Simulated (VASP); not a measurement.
# A vacancy on the Si site in a supercell of SiC (Moissanite 3C), part 4 of 17

How easily does a vacancy on the Si site form in SiC (Moissanite 3C)? The host is relaxed first, then a supercell is run with and without the defect. The start is a cell from a database of measured crystal structures.

VASP 6.6.1, plane waves and PAW; the level of theory is named at each step.

So far. Step 2 (Relaxing the host crystal): The run ended after 3 ionic steps, 0.003 eV below its first step, once forces and stress met EDIFFG = -0.02. Step 4 (The supercell without the defect): The perfect cell has a gap of 1.36 eV on this mesh, with its valence-band top at 7.953 eV, and charged states follow.

## (5) Reference Si

This step: PBE; plane waves and PAW (Si) (VASP 6.6.1).

System of this step: Si. Symmetry: Fd-3m, No. 227, cubic system. Conventional cell: a = 5.430 Å, b = 5.430 Å, c = 5.430 Å, α = 90.00°, β = 90.00°, γ = 90.00°. Si has 4 Si at 2.35 Å nearest.

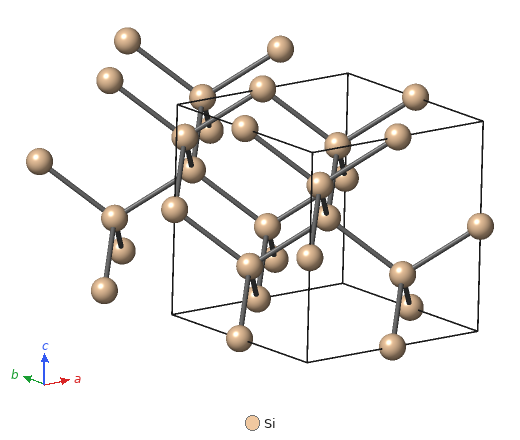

The cell of this step (silicon light orange). 1×2×1 conventional cells are drawn. Some periodic images of atoms are drawn too.

The reference for Si is its crystal, relaxed at the cutoff of the large cell.

File INCAR:

```
SYSTEM = Si
PREC = Normal
ENCUT = 400
EDIFF = 1E-05
NELM = 120
ISMEAR = 0
SIGMA = 0.1
LREAL = Auto
ALGO = Fast
GGA = PE
NBANDS = 10
LORBIT = 11
LWAVE = .FALSE.
LCHARG = .FALSE.
LASPH = .TRUE.
IBRION = 2
NSW = 25
ISIF = 3
EDIFFG = -0.02
POTIM = 0.4
```

File POSCAR:

```
Si
1.0
    0.0000000000      2.7150000000      2.7150000000
    2.7150000000      0.0000000000      2.7150000000
    2.7150000000      2.7150000000      0.0000000000
Si
2
Direct
    0.0000000000      0.0000000000      0.0000000000
    0.2500000000      0.2500000000      0.2500000000
```

File KPOINTS:

```
Automatic mesh
0
Gamma
9 9 9
0 0 0
```

Potentials, in the order of the species: Si (PBE family, release 64).

The run is started by

```console
> export OMP_NUM_THREADS=5
> mpirun -np 1 vasp_std
```

The log of the run:

```text
[banner, memory and clock lines left out]
running    1 mpi-ranks, on    1 nodes
 distrk:  each k-point on    1 cores,    1 groups
 distr:  one band on    1 cores,    1 groups
 Offloading initialized ...    1 GPUs detected
 POSCAR found type information on POSCAR Si
 POSCAR found :  1 types and       2 ions
|                                                                             |
|               ----> ADVICE to this user running VASP <----                  |
|                                                                             |
|     You have a (more or less) 'small supercell' and for smaller cells       |
|     it is recommended to use the reciprocal-space projection scheme!        |
|     The real-space optimization is not efficient for small cells and it     |
|     is also less accurate ...                                               |
|     Therefore, set LREAL=.FALSE. in the INCAR file.                         |
|                                                                             |

 LDA part: xc-table for (Slater+PW92), standard interpolation
 POSCAR, INCAR and KPOINTS ok, starting setup
 FFT: planning ... GRIDC
 FFT: planning ... GRID_SOFT
 FFT: planning ... GRID
 WAVECAR not read
 entering main loop
       N       E                     dE             d eps       ncg     rms          rms(c)
DAV:   1     0.373701311579E+01    0.37370E+01   -0.27905E+03   700   0.493E+02
DAV:   2    -0.106336144257E+02   -0.14371E+02   -0.13963E+02  1002   0.767E+01
DAV:   3    -0.110219546671E+02   -0.38834E+00   -0.38732E+00   858   0.112E+01
DAV:   4    -0.110249720384E+02   -0.30174E-02   -0.30171E-02   888   0.129E+00
DAV:   5    -0.110249972176E+02   -0.25179E-04   -0.25177E-04   876   0.961E-02    0.487E+00
RMM:   6    -0.108998400283E+02    0.12516E+00   -0.43851E-02   700   0.107E+00    0.296E+00
RMM:   7    -0.108426267523E+02    0.57213E-01   -0.97387E-02   700   0.173E+00    0.200E-01
RMM:   8    -0.108441678441E+02   -0.15411E-02   -0.59621E-03   700   0.538E-01    0.720E-02
RMM:   9    -0.108443422730E+02   -0.17443E-03   -0.84270E-04   700   0.199E-01    0.760E-02
RMM:  10    -0.108443966974E+02   -0.54424E-04   -0.17277E-04   700   0.944E-02    0.163E-02
RMM:  11    -0.108444014784E+02   -0.47809E-05   -0.39575E-05   625   0.472E-02
   1 F= -.10844401E+02 E0= -.10844401E+02  d E =-.108444E+02
 curvature:   0.00 expect dE= 0.000E+00 dE for cont linesearch  0.000E+00
 trial: gam= 0.00000 g(F)=  0.924E-46 g(S)=  0.134E-01 ort = 0.000E+00 (trialstep = 0.100E+01)
 search vector abs. value=  0.134E-01
 bond charge predicted
       N       E                     dE             d eps       ncg     rms          rms(c)
DAV:   1    -0.108531205685E+02   -0.87239E-02   -0.15716E-01   754   0.184E+00    0.386E-01
RMM:   2    -0.108503840589E+02    0.27365E-02   -0.19216E-03   700   0.289E-01    0.235E-01
RMM:   3    -0.108489345871E+02    0.14495E-02   -0.17706E-03   700   0.229E-01    0.332E-02
RMM:   4    -0.108489464331E+02   -0.11846E-04   -0.16476E-04   700   0.970E-02    0.401E-02
RMM:   5    -0.108489445238E+02    0.19093E-05   -0.23271E-05   631   0.393E-02
   2 F= -.10848945E+02 E0= -.10848945E+02  d E =-.454305E-02
 trial-energy change:   -0.004543  1 .order   -0.004387   -0.013381    0.004608
 step:   0.7535(harm=  0.7439)  dis= 0.00000  next Energy=   -10.849510 (dE=-0.511E-02)
 bond charge predicted
       N       E                     dE             d eps       ncg     rms          rms(c)
DAV:   1    -0.108498007901E+02   -0.85436E-03   -0.97761E-03   764   0.461E-01    0.922E-02
RMM:   2    -0.108496336236E+02    0.16717E-03   -0.11488E-04   700   0.704E-02    0.562E-02
RMM:   3    -0.108495490978E+02    0.84526E-04   -0.10870E-04   700   0.563E-02    0.862E-03
RMM:   4    -0.108495507078E+02   -0.16100E-05   -0.97148E-06   508   0.232E-02
   3 F= -.10849551E+02 E0= -.10849551E+02  d E =-.514923E-02
 curvature:  -0.37 expect dE=-0.132E-05 dE for cont linesearch -0.132E-05
 trial: gam= 0.00000 g(F)=  0.162E-45 g(S)=  0.355E-05 ort =-0.218E-03 (trialstep = 0.951E+00)
 search vector abs. value=  0.355E-05
 reached required accuracy - stopping structural energy minimisation
```

Wall time 33 s (1 × NVIDIA H100 80GB HBM3, 81559 MiB with 1 MPI rank of AMD EPYC 7R13 (Zen 3), card shared with another run, shared host); peak memory 1.6 GiB.

Parts of OUTCAR (step 5):

```text
   k-points           NKPTS =     35   k-points in BZ     NKDIM =     35   number of bands    NBANDS=     10

   ENCUT  =  400.0 eV  29.40 Ry    5.42 a.u.   6.26  6.26  6.26*2*pi/ulx,y,z

   NELECT =       8.0000    total number of electrons

 E-fermi :   5.9271

 k-point     1 :       0.0000    0.0000    0.0000
  band No.  band energies     occupation
      1      -6.1972      2.00000
      2       5.6209      1.99999
      3       5.6209      1.99999
      4       5.6209      1.99999
      5       8.1779      0.00000
      6       8.1779      0.00000
      7       8.1779      0.00000
      8       8.7600      0.00000
      9      13.3325      0.00000
    ...

  Total       -0.0078361     -0.0078361     -0.0078361     -0.0000000     -0.0000000     -0.0000000
  in kB       -0.3071798     -0.3071798     -0.3071798     -0.0000000     -0.0000000     -0.0000000
  external PRESSURE =      -0.3071798 kB  Pullay stress =       0.0000000 kB

 POSITION                                       TOTAL-FORCE (eV/Angst)
 -----------------------------------------------------------------------------------
      0.00000      0.00000      0.00000         0.000000      0.000000      0.000000
      1.36699      1.36699      1.36699        -0.000000     -0.000000     -0.000000
 -----------------------------------------------------------------------------------
    total drift:                                0.000000      0.000000      0.000000

  FREE ENERGIE OF THE ION-ELECTRON SYSTEM (eV)
  ---------------------------------------------------
  free  energy   TOTEN  =       -10.8495507078 eV

  energy  without entropy=      -10.8495506680  energy(sigma->0) =      -10.84955069

[... 2 parts as in an earlier step ...]

[... 14 further parts left out ...]
```

CONTCAR:

```
Si
    1.000000000000000
    -0.0000000000000000    2.7339806275253884    2.7339806275253884
     2.7339806275253884   -0.0000000000000000    2.7339806275253884
     2.7339806275253884    2.7339806275253884   -0.0000000000000000
  Si
     2
Direct
     0.0000000000000000    0.0000000000000000    0.0000000000000000
     0.2500000000000000    0.2500000000000000    0.2500000000000000
```

The run keeps the 48 symmetry operations of its start, so it cannot find a distortion of lower symmetry.

Step by step:

| step | energy less that of the first step (eV) | largest force (eV/Å) | pressure (GPa) | volume (Å³) |
| --- | --- | --- | --- | --- |
| 1 | 0.0000 | 0.0000 | 1.92 | 40.03 |
| 2 | -0.0045 | 0.0000 | -0.64 | 41.15 |
| 3 | -0.0052 | 0.0000 | -0.03 | 40.87 |

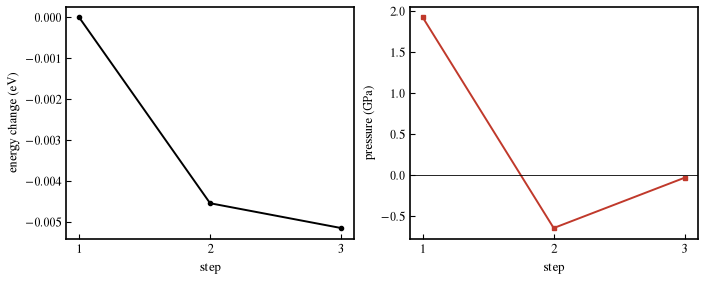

Energy and pressure along the relaxation.

| conventional cell, symmetrised | before | after | change |
| --- | --- | --- | --- |
| a (Å) | 5.430 | 5.468 | +0.7 % |
| b (Å) | 5.430 | 5.468 | +0.7 % |
| c (Å) | 5.430 | 5.468 | +0.7 % |
| volume (Å³/atom) | 20.01 | 20.44 | +2.1 % |

Final coordinates:

```xyz
2
Lattice="0.0000 2.7340 2.7340 2.7340 0.0000 2.7340 2.7340 2.7340 0.0000" Properties=species:S:1:pos:R:3 pbc="T T T"
Si    0.0000    0.0000    0.0000
Si    1.3670    1.3670    1.3670
```

Numbers from this step:

```yaml
electronic_cycles: 20
electrons: 8
free_energy_toten: -10.85 eV
fermi_energy: 5.927 eV
gap_on_the_k_mesh: 0.6231 eV
least_direct_gap_on_the_k_mesh: 2.557 eV
```

The run ended after 3 ionic steps, 0.005 eV below its first step, once forces and stress met EDIFFG = -0.02.

Energy at zero smearing: -10.84955 eV.

## (6) Reference C

This step: PBE; plane waves and PAW (C) (VASP 6.6.1).

System of this step: C. It takes space group Fd-3m (No. 227, cubic). Conventional cell: a = 3.570 Å, b = 3.570 Å, c = 3.570 Å, α = 90.00°, β = 90.00°, γ = 90.00°. C has 4 C at 1.55 Å nearest.

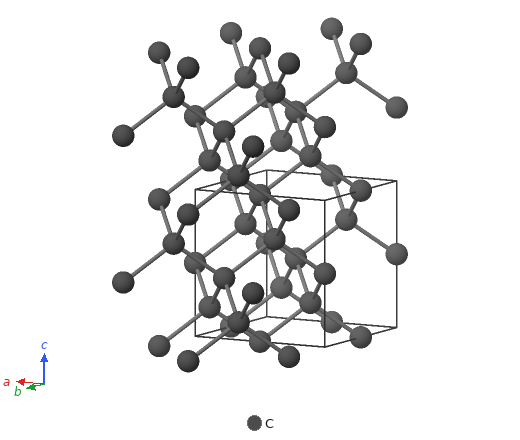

The cell of this step (carbon dark grey). 1×2×2 conventional cells are drawn. Some periodic images of atoms are drawn too.

C is not exchanged here; its energy serves the host's formation enthalpy.

Changes to INCAR since step 5:

```diff
@@ -1,2 +1,2 @@
-SYSTEM = Si
+SYSTEM = C
 PREC = Normal
```

File POSCAR:

```
C
1.0
    0.0000000000      1.7850000000      1.7850000000
    1.7850000000      0.0000000000      1.7850000000
    1.7850000000      1.7850000000      0.0000000000
C
2
Direct
    0.0000000000      0.0000000000      0.0000000000
    0.2500000000      0.2500000000      0.2500000000
```

File KPOINTS:

```
Automatic mesh
0
Gamma
13 13 13
0 0 0
```

PAW data sets: C (PBE family, release 64).

The log of the run:

```text
[banner, memory and clock lines left out]
running    1 mpi-ranks, on    1 nodes
 distrk:  each k-point on    1 cores,    1 groups
 distr:  one band on    1 cores,    1 groups
 Offloading initialized ...    1 GPUs detected
 POSCAR found type information on POSCAR C
 POSCAR found :  1 types and       2 ions
 [... a notice as in an earlier step ...]

 LDA part: xc-table for (Slater+PW92), standard interpolation
 POSCAR, INCAR and KPOINTS ok, starting setup
 FFT: planning ... GRIDC
 FFT: planning ... GRID_SOFT
 FFT: planning ... GRID
 WAVECAR not read
 entering main loop
       N       E                     dE             d eps       ncg     rms          rms(c)
DAV:   1    -0.330144762740E+01   -0.33014E+01   -0.41886E+03  1754   0.636E+02
DAV:   2    -0.185452966757E+02   -0.15244E+02   -0.14552E+02  2302   0.107E+02
DAV:   3    -0.188203501685E+02   -0.27505E+00   -0.27462E+00  1984   0.114E+01
DAV:   4    -0.188208212334E+02   -0.47106E-03   -0.47105E-03  1814   0.551E-01
DAV:   5    -0.188208216914E+02   -0.45809E-06   -0.45808E-06  1908   0.167E-02    0.558E+00
RMM:   6    -0.183531571661E+02    0.46766E+00   -0.18379E-01  1680   0.319E+00    0.333E+00
RMM:   7    -0.181945668189E+02    0.15859E+00   -0.27381E-01  1680   0.412E+00    0.741E-01
RMM:   8    -0.181966539673E+02   -0.20871E-02   -0.91563E-03  1680   0.989E-01    0.619E-02
RMM:   9    -0.181967210222E+02   -0.67055E-04   -0.56995E-04  1677   0.237E-01    0.256E-02
RMM:  10    -0.181967284058E+02   -0.73835E-05   -0.54819E-05  1645   0.633E-02
   1 F= -.18196728E+02 E0= -.18196728E+02  d E =-.181967E+02
 curvature:   0.00 expect dE= 0.000E+00 dE for cont linesearch  0.000E+00
 trial: gam= 0.00000 g(F)=  0.594E-44 g(S)=  0.283E-02 ort = 0.000E+00 (trialstep = 0.100E+01)
 search vector abs. value=  0.283E-02
 bond charge predicted
       N       E                     dE             d eps       ncg     rms          rms(c)
DAV:   1    -0.181976196367E+02   -0.89861E-03   -0.44062E-02  1876   0.180E+00    0.192E-01
RMM:   2    -0.181971374744E+02    0.48216E-03   -0.41967E-04  1680   0.182E-01    0.108E-01
RMM:   3    -0.181969332048E+02    0.20427E-03   -0.23679E-04  1680   0.120E-01    0.100E-02
RMM:   4    -0.181969340215E+02   -0.81668E-06   -0.98497E-06  1241   0.332E-02
   2 F= -.18196934E+02 E0= -.18196934E+02  d E =-.205616E-03
 trial-energy change:   -0.000206  1 .order   -0.000089   -0.002829    0.002652
 step:   0.5479(harm=  0.5162)  dis= 0.00000  next Energy=   -18.197523 (dE=-0.794E-03)
 bond charge predicted
       N       E                     dE             d eps       ncg     rms          rms(c)
DAV:   1    -0.181976800031E+02   -0.74680E-03   -0.87760E-03  1824   0.801E-01    0.858E-02
RMM:   2    -0.181975840805E+02    0.95923E-04   -0.81961E-05  1678   0.796E-02    0.481E-02
RMM:   3    -0.181975419321E+02    0.42148E-04   -0.47319E-05  1657   0.537E-02    0.421E-03
RMM:   4    -0.181975418305E+02    0.10164E-06   -0.19685E-06   974   0.148E-02
   3 F= -.18197542E+02 E0= -.18197542E+02  d E =-.813425E-03
 curvature:  -0.26 expect dE=-0.646E-06 dE for cont linesearch -0.646E-06
 trial: gam= 0.00000 g(F)=  0.682E-44 g(S)=  0.251E-05 ort =-0.843E-04 (trialstep = 0.910E+00)
 search vector abs. value=  0.251E-05
 reached required accuracy - stopping structural energy minimisation
```

Wall time 53 s (1 × NVIDIA H100 80GB HBM3, 81559 MiB with 1 MPI rank); peak memory 1.6 GiB.

OUTCAR, selected parts (step 6):

```text
   k-points           NKPTS =     84   k-points in BZ     NKDIM =     84   number of bands    NBANDS=     10

   ENCUT  =  400.0 eV  29.40 Ry    5.42 a.u.   4.12  4.12  4.12*2*pi/ulx,y,z

   NELECT =       8.0000    total number of electrons

 E-fermi :  10.2055

 k-point     1 :       0.0000    0.0000    0.0000
  band No.  band energies     occupation
      1     -11.7462      2.00000
      2       9.8119      2.00000
      3       9.8130      2.00000
      4       9.8130      2.00000
      5      15.4107      0.00000
      6      15.4126      0.00000
      7      15.4126      0.00000
      8      23.2151      0.00000
      9      29.1440      0.00000
    ...

  Total        0.0065901      0.0065901      0.0065901      0.0000000      0.0000000     -0.0000000
  in kB        0.9347754      0.9347754      0.9347754      0.0000000      0.0000000     -0.0000000
  external PRESSURE =       0.9347754 kB  Pullay stress =       0.0000000 kB

 POSITION                                       TOTAL-FORCE (eV/Angst)
 -----------------------------------------------------------------------------------
      0.00000      0.00000      0.00000         0.000000      0.000000      0.000000
      0.89041      0.89041      0.89041        -0.000000     -0.000000     -0.000000
 -----------------------------------------------------------------------------------
    total drift:                                0.000000     -0.000000     -0.000000

  FREE ENERGIE OF THE ION-ELECTRON SYSTEM (eV)
  ---------------------------------------------------
  free  energy   TOTEN  =       -18.1975418305 eV

  energy  without entropy=      -18.1975418305  energy(sigma->0) =      -18.19754183

[... 3 parts as in an earlier step ...]

[... 13 further parts left out ...]
```

CONTCAR:

```
C
    1.000000000000000
     0.0000000000000000    1.7808280640900356    1.7808280640900356
     1.7808280640900356   -0.0000000000000000    1.7808280640900356
     1.7808280640900356    1.7808280640900356    0.0000000000000000
  C
     2
Direct
     0.0000000000000000    0.0000000000000000    0.0000000000000000
     0.2500000000000000    0.2500000000000000    0.2500000000000000
```

Relaxation path:

| step | energy less that of the first step (eV) | largest force (eV/Å) | pressure (GPa) | volume (Å³) |
| --- | --- | --- | --- | --- |
| 1 | 0.0000 | 0.0000 | -3.11 | 11.37 |
| 2 | -0.0002 | 0.0000 | 2.96 | 11.23 |
| 3 | -0.0008 | 0.0000 | 0.09 | 11.30 |

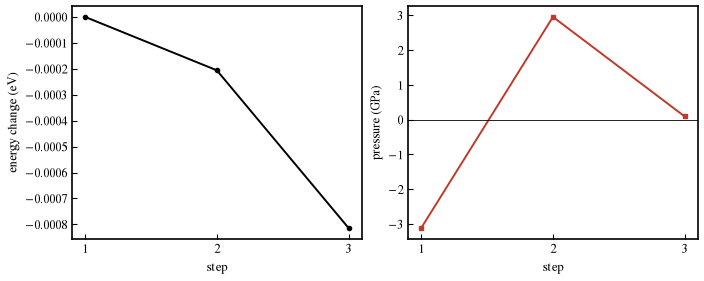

Energy and pressure along the relaxation.

| conventional cell, symmetrised | before | after | change |
| --- | --- | --- | --- |
| a (Å) | 3.570 | 3.562 | -0.2 % |
| b (Å) | 3.570 | 3.562 | -0.2 % |
| c (Å) | 3.570 | 3.562 | -0.2 % |
| volume (Å³/atom) | 5.69 | 5.65 | -0.7 % |

The relaxed structure:

```xyz
2
Lattice="0.0000 1.7808 1.7808 1.7808 0.0000 1.7808 1.7808 1.7808 0.0000" Properties=species:S:1:pos:R:3 pbc="T T T"
C     0.0000    0.0000    0.0000
C     0.8904    0.8904    0.8904
```

Numbers from this step:

- electronic cycles: 18
- free energy (TOTEN): -18.20 eV
- Fermi energy: 10.21 eV
- gap on the k-mesh: 4.131 eV
- least direct gap on the k-mesh: 5.598 eV

The run ended after 3 ionic steps, 0.001 eV below its first step, once forces and stress met EDIFFG = -0.02.

Energy at zero smearing: -18.19754 eV.

(Part 4 of 17 ends here.)

[Lines on the potential files, build, host, timing and source positions are cut from VASP's logs without a mark.]

[Logs are printed without paths, hosts, clocks, repeated set-up lines and the standing remarks that a program may print on its own settings, such as how far it seeks lower states.]

[Hosts, paths, dates, database ids (printed as entryN), source tags and the programs' standing remarks are cut or masked in the printed files.]

[Runs that stopped without an error message from VASP are left out.]

[In band tables of VASP the shares of atoms and orbitals are scaled to a sum of 1 inside the atoms' spheres.]
